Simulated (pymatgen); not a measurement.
# Sb₂S₃: powder lines when the lattice is scaled

Sb₂S₃ (space group Pmn2₁, No. 31); a = 3.877 Å, b = 12.201 Å and c = 11.214 Å (computed by DFT). Kinematic patterns for Cu Kα₁ radiation (1.5406 Å), computed for this cell and for copies with all axes scaled by −2.0 % and +2.0 %.

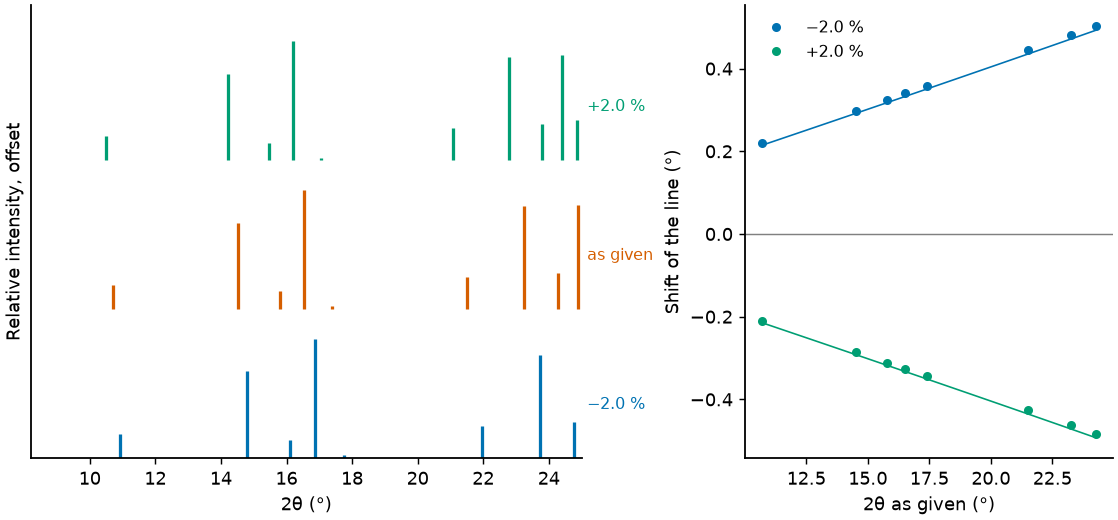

When every axis shrinks by 2.0 %, (011) at 10.71° moves by 0.22° and (101) at 24.27° by 0.50°. Differentiating Bragg's law gives Δ(2θ) = −2 tan θ · Δd/d (the curves on the right), so the same strain shifts lines at high angles most. That's why lattice constants are best taken from them. The structure is taken as given: this run doesn't tell whether it is the form that the compound takes at room conditions.

Wall times of the underlying runs (pymatgen, X-ray powder pattern, Sb2S3): 3 runs, 1.2 to 1.3 s each, on 1 thread of Arm Neoverse V2, shared host.
